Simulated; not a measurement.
# V_Sr-H2 (0) in a 54-atom cell of SrO (Fm-3m), part 2 of 2

Wanted: the geometry of V_Sr-H2 at charge 0 in SrO (Fm-3m), and the states that it brings. We take a cell of 54 host atoms with 1 Sr taken out and 2 H put in.

Plane-wave PAW DFT, r2SCAN; relaxation and single points of a defect supercell.

So far. Step 2 (Relaxation, r2SCAN): Neighbours of the added atoms: H54: O47 0.97, H55 2.34, Sr23 2.75 Å; H55: O51 0.97, H54 2.34, Sr30 2.75 Å.

## (3) Single point

Level of this step: plane-wave PAW DFT, r2SCAN; single point of a neutral defect supercell on the structure relaxed with r2SCAN; PAW set soft_1.

Defect states can disperse in a cell of this size, so the energy is taken again at a 2×2×2 shifted mesh, on the relaxed structure. This run also reports how far each state near the gap is spread.

The sampling is now a 2×2×2 shifted mesh.

The input, q0.point/input.yaml:

```yaml
crystal:
  checkpoint: "../q0.relax.run"
  host: checkpoint
basis:
  ecutwfc: 500
  xc_grid: 2
hamiltonian:
  xc: r2scan
  pseudopotentials: { kind: paw, paw: { folder: soft_1 } }
kpoints:
  mp_grid: { grid: [2, 2, 2], shift: [0.5, 0.5, 0.5] }
scf:
  occupations: { method: fermi_dirac, width: 0.01 }
  max_iter: 80
output:
  forces: true
  eigenvalues: true
  charged_corrections:
    epsilon: 3.86
    static_epsilon: 21.43
    defect_position: [0.5, 0.5, 0.5]
  eigenstates: { localisation: true }
  populations: true
  band_densities: [{ bands: [v1, v1] }, { bands: [c1, c1] }]
  write_density: true
  write_potential: true
  volumetric_format: npy
  elf: true
checkpoint:
  read: "../q0.relax.run"
  write: "../q0.point.run"
  compress: false
  write_wavefunctions: false
  write_every: 100000
```

The run is started by

```bash
dft run input.yaml --threads 4 --pin off --max-ram 15073MiB --backend cpu --events-out ev --progress --plain --runs-dir out
```

Numbers of over 12 decimals in the logs are rounded to 6 here.

The program printed:

```text
[...]
crystal.checkpoint: the structure is that of <dir>, a `relax` run, at its step 7: its result, under r2scan at a charge of 0 e; 55 atoms read, 0 with a starting moment; crystal.structure_sha256 for this input is
[...]
Crystal: 55 atoms, lattice volume = 927.516 Å³
Basis set: ecut = 500 eV, 23505 PW (Γ), exchange–correlation on 160×160×160 points (8 copies of the dense FFT grid, shifted against one another)
Bands: 267, of which v1, the nominal top of the filled ones, is band 212 counted from 1 (211 counted from 0)
Symmetry: 1 space group operations
[...]
k-points: 4 of 8 (time reversal used)
[...]
Stability of the state it starts from, as read at its close in the unpolarized treatment: not read negative (Ritz values of 1 − χ₀K, real part plus size of imaginary part, from 1.0 to 1.6, by its mixing steps under no symmetry)
[...]
SCF iter   6: F=-107904.392743 eV  HF=-107904.392743 eV  |F-HF|=2.58e-8  |Δ(HF+E_count)|=   3.91e-8  Δρ=2.66e-6  dr2=4.71e-8  dr2_τ=7.37e-9  ethr=2.36e-11  ⟨swp⟩=26.2  Hψ=10817  notcnv=0
SCF 1 converged in 6 iterations: F = -107904.392743 eV  dr2 = 4.71e-8
[...]
SCF converged after 6 iterations
Free energy (F): -107904.392743 eV
[...]
Internal energy: -107904.392743 eV  (E = F + TS)
E sigma→0 (E₀):  -107904.392743 eV
Fermi energy:    9.294869 eV
[...]
--- Forces (eV/Å), atoms counted from 1 ---
  atom   1  Sr    -0.00207545    -0.00104980    -0.00018189
  atom   2  O      0.00142697     0.00665455     0.00656429
  [... 6 atoms left out ...]
  atom   9  Sr     0.00056570    -0.00625280    -0.00571642
  [... 1 atom left out ...]
  atom  11  Sr     0.00117811    -0.00056582    -0.00517983
  [... 17 atoms left out ...]
  atom  29  O      0.00185217     0.00299153     0.00569018
  [... 3 atoms left out ...]
  atom  33  O      0.00249871     0.00577169     0.00319862
  [... 1 atom left out ...]
  atom  35  O     -0.00338164     0.00023538     0.00044753
  [... 9 atoms left out ...]
  atom  45  O      0.00368269     0.00162569     0.00185940
  [... 1 atom left out ...]
  atom  47  O     -0.00015130     0.00453903     0.00152348
  [... 3 atoms left out ...]
  atom  51  O      0.00027991     0.00103629     0.00457590
  [... 2 atoms left out ...]
  atom  54  H      0.00042632    -0.00007403    -0.00289685
  atom  55  H      0.00162616    -0.00319788     0.00046393
  max |Σ_I F_I| component: 9.95e-3 eV/Å
--- Band table (eV) ---
[...]
[... further k-points left out ...]
--- Löwdin populations: 55 sites ---
  site symbol       q [e]
     0     Sr      8.3316
     1      O      7.3824
  [... 6 atoms left out ...]
     8     Sr      8.3260
  [... 1 atom left out ...]
    10     Sr      8.3283
  [... 17 atoms left out ...]
    28      O      7.3805
  [... 3 atoms left out ...]
    32      O      7.3805
  [... 1 atom left out ...]
    34      O      7.3781
  [... 9 atoms left out ...]
    44      O      7.3780
  [... 1 atom left out ...]
    46      O      7.0703
  [... 3 atoms left out ...]
    50      O      7.0703
  [... 2 atoms left out ...]
    53      H      0.6516
    54      H      0.6516
  spilling = 0.018016 (of n_electrons = 424.000000)
--- Band densities, each state counted as filled ---
  window                                       electrons  max residual (eV)  cut levels
  bands: [v1, v1]                               2.000000             1.5e-9           0
  bands: [c1, c1]                               2.000000             2.1e-4           0
```

It took 2.4 min on 4 threads of Arm Neoverse V1, shared host; peak memory 5.6 GiB; 9.1 min of CPU time.

The column dr2 measures how far the density is from self-consistency, as an energy; F and HF (Harris–Foulkes) agree once it is small.

Under r2SCAN at a 2×2×2 shifted mesh the largest force component on this structure is 0.01 eV/Å.

From eigenstates.tsv, first k-point; energies on the run's zero. The participation number counts the atoms that a state is spread over, of 55; bands count from 0.

```csv
spin,band,energy (eV),occupation,participation,largest share on,share
both,206,7.071,2.00,14.9,O33,0.14
both,207,7.085,2.00,17.5,O45,0.13
both,208,7.101,2.00,13.2,O29,0.16
both,209,7.107,2.00,11.0,O35,0.21
both,210,7.182,2.00,14.5,O35,0.12
both,211,7.256,2.00,7.4,O45,0.22
both,212,11.544,0.00,46.6,Sr1,0.04
both,213,11.565,0.00,50.2,Sr36,0.03
both,214,11.590,0.00,46.7,Sr34,0.04
both,215,11.637,0.00,24.5,H54,0.11
both,216,12.053,0.00,45.0,Sr40,0.05
```

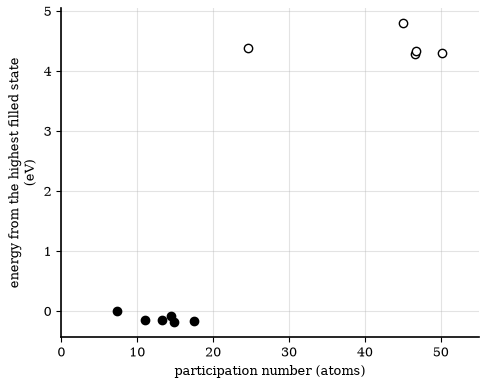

States next to the filling edge at the first k-point: energy against spread. Filled marks are occupied, open marks empty.

Under r2SCAN at the first k-point of a 2×2×2 shifted mesh, the highest filled state is spread over 7 of 55 atoms, and the lowest empty one, 4.29 eV above it, is spread over 47 of 55 atoms.

Valence electrons by atom (Löwdin), nearest atoms first, with the excess over far atoms of the same element, which can also hold differences between inequivalent host sites (the log counts sites from 0):

```csv
atom,distance from the centre (Å),electrons,excess
H54,1.58,0.652,-
H55,1.58,0.652,-
O47,2.54,7.070,-0.305
O51,2.54,7.070,-0.305
O35,2.75,7.378,0.002
O45,2.76,7.378,0.002
O29,2.77,7.381,0.005
O33,2.78,7.381,0.005
```

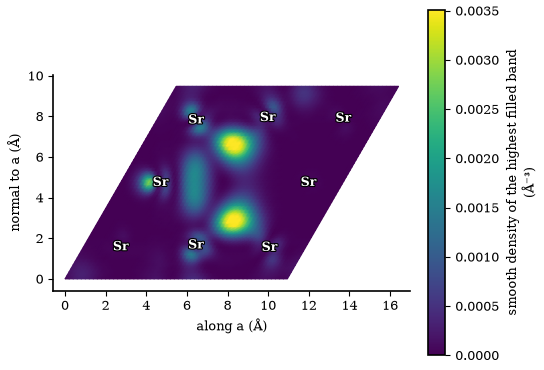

Smooth density of the highest filled band in the ac plane at fractional y = 0.500, through the centre, with atoms of Sr within 0.45 Å of it.

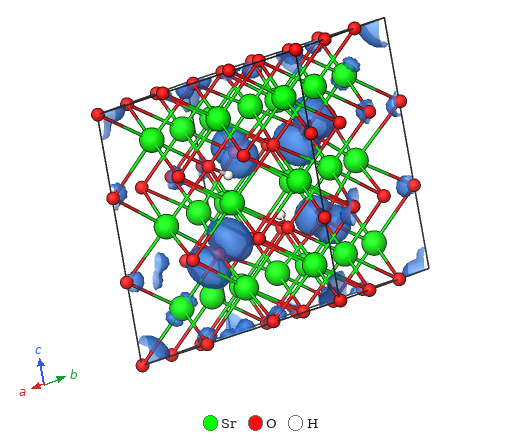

Surface of smooth density of the highest filled band = 0.016 Å⁻³, which holds about 70 % of the integral of its size. Bonds to atoms that aren't drawn are left out.

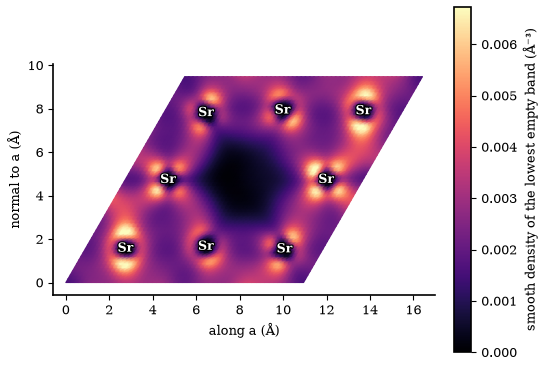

Smooth density of the lowest empty band in the ac plane at fractional y = 0.500, through the centre, with atoms of Sr within 0.45 Å of it.

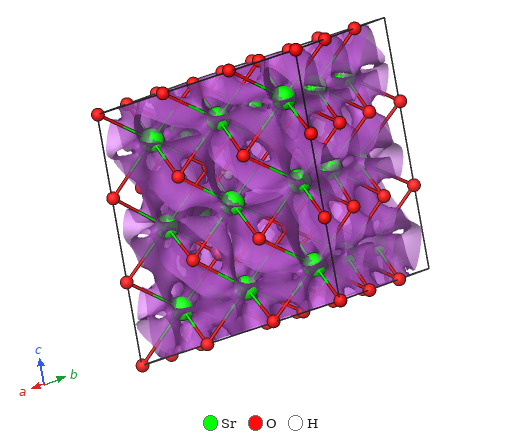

Surface of smooth density of the lowest empty band = 0.0023 Å⁻³, which holds about 70 % of the integral of its size. Bonds to atoms that aren't drawn are left out.

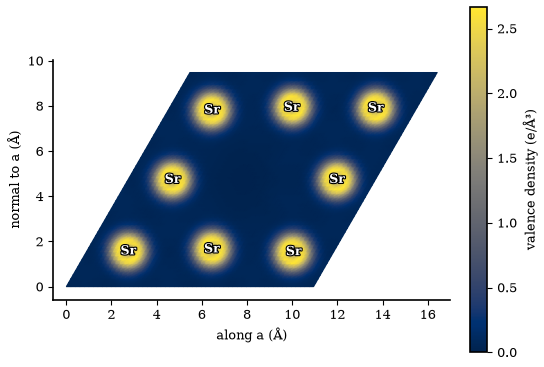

Valence density in the ac plane at fractional y = 0.500, through the centre, with atoms of Sr within 0.45 Å of it. It is the smooth field of the valence electrons, not physical close to the nuclei.

From the caveats of place-levels on the r2SCAN run of this state at a 2×2×2 shifted mesh, each cut to its opening words:

- charge 0: its alignment with the host at atomic sites is doubtful: the cell is too small to show whether the defect's potential has decayed: take a larger one

## (4) Outcome

- charge: 0
- total moment: none, the run has no spin polarisation
- energy gained in the first finished relaxation of this state as set up: 1.81 eV, from the start as set up
- largest displacement from the places given at the start: 0.20 Å
- atoms nearest to the centre: H 1.58, H 1.58, O 2.54, O 2.54, O 2.75, O 2.76, O 2.77, O 2.78 Å
- highest filled state at the first k-point: spread over 7 of 55 atoms
- lowest empty state at the first k-point: 4.29 eV above it, spread over 47 of 55 atoms

**Reading.** At charge 0 the cell relaxes by 1.81 eV from its start (a figure that depends in part on that start) in its first finished relaxation; after the last one (r2SCAN) atoms stand up to 0.20 Å from the places given at the start; at the first k-point the highest filled state is spread over 7 of 55 atoms and the lowest empty one lies 4.29 eV above it. place-levels (r2SCAN) holds charge 0 at 0 μB (lowest) and 2 μB (3.92 eV over the lowest), and puts (+1/0) at 0.00 eV (with band filling) above the valence top, with a gap of 3.80 eV. The energy fell by 1.811 eV from the randomly displaced start; against the sites as typed, O33 ends farthest off, by 0.20 Å, once the mean shift is taken out. Keep in mind: r2SCAN makes the gap too small and tends to spread out bound carriers.

[Logs are printed without paths, hosts, clocks, repeated set-up lines and the standing remarks that a program may print on its own settings, such as how far it seeks lower states.]

[Hosts, paths, dates, database ids (printed as entryN), source tags and the programs' standing remarks are cut or masked in the printed files.]

[A defect's name tells the site on which it was built; relaxed atoms can leave that site.]

[For some hosts the program warned that the k-mesh of the response run may be too coarse for force constants and the static dielectric constant; such warnings are not shown here.]
